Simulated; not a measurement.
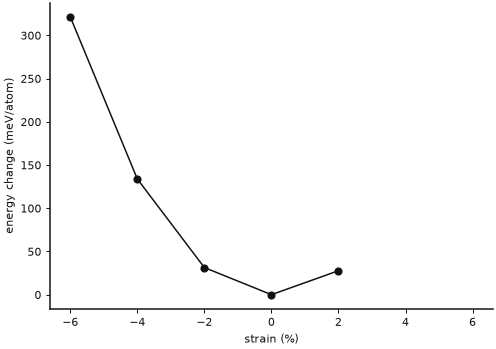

The plot gives the computed energy change against strain for CrB, space group Cmcm (No. 63).

Cell as given: a = 2.904 Å, b = 7.795 Å, c = 2.901 Å, α = 90.00°, β = 90.00°, γ = 90.00°; 8 atoms.

Computed with an electronic-structure code: energy, stress and cell of a relaxed crystal along a series of strains, atoms and what the cell freedom names relaxed within the symmetry; plane waves with PAW datasets, Γ-centred k mesh; energies extrapolated to zero smearing. Level: r2SCAN, no spin polarisation.

- wave cutoff: 500 eV
- k mesh: 12×6×12
- occupations: Gaussian
- smearing width: 0.1 eV
- strain kind: isotropic
- cell freedom: cell held, all vectors scaled

The points at strain 4 % and 6 % are left out of the plot. What values does the calculation give there?

| strain (%) | energy change (meV/atom) |
| --- | --- |
| 4 | 104 |
| 6 | 220 |

Note: far from the equilibrium volume; no spin polarisation, a magnetic state may lie lower.

Wall time of the runs with 8 atoms in the input: r2SCAN single point, 76 s on one thread of Arm Neoverse V1; r2SCAN relaxation (6 runs), 2.1 to 4.4 min each on one thread of virtual AMD Turin (Zen 5). The times give a sense of scale, and aren't a controlled comparison. The hosts were shared, and the program was a development build.
